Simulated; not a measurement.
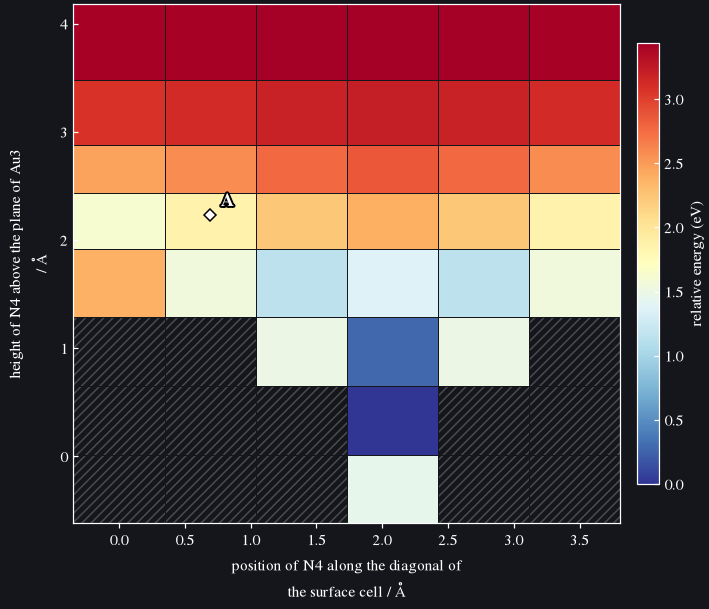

N on an Au(100) slab cut from the Fm-3m phase, its upper half relaxed before the scan (3 atoms of substrate and one adsorbate in a 1 × 1 cell). N is moved along a line over the surface and along the normal, above a rigid substrate. Coordinates scanned: (1) position of N4 along the diagonal of the surface cell, from above Au3; (2) height of N4 above the plane of Au3. Grid: 6 × 8 points; 24 points were computed and 11 follow by symmetry. At 13 points there is no value (left out of the scan, as a rule where atoms come close). Points are written as (first, second). Energies are in eV, from the lowest grid point. The runs have no spin polarisation, so an open-shell adsorbate far from the surface lies too high. Method: DFT PBE, scalar-relativistic, plane waves, PAW. Settings: cutoff 420 eV, k-mesh 9×9×1, gaussian smearing 0.1 eV, no spin polarisation.

Drawn: one coloured cell a grid point, hatched blanks where no value was computed, the point A.

**Is A at rest? If not, where is it pushed?**

A, at (0.69 Å, 2.23 Å), is not a stationary point. The computed force is 0.57 eV for each Å towards smaller values of the first coordinate and 2 eV for each Å towards smaller values of the second coordinate.

The run behind this (4 atoms in its input) took 5.6 min of wall time on one thread of Arm Neoverse V1. The command was `dft run input.yaml --threads 1 --pin off --max-ram 3072MiB --backend cpu --events-out ev --progress --plain --runs-dir out`. The host was shared with other jobs. The program was a development build.
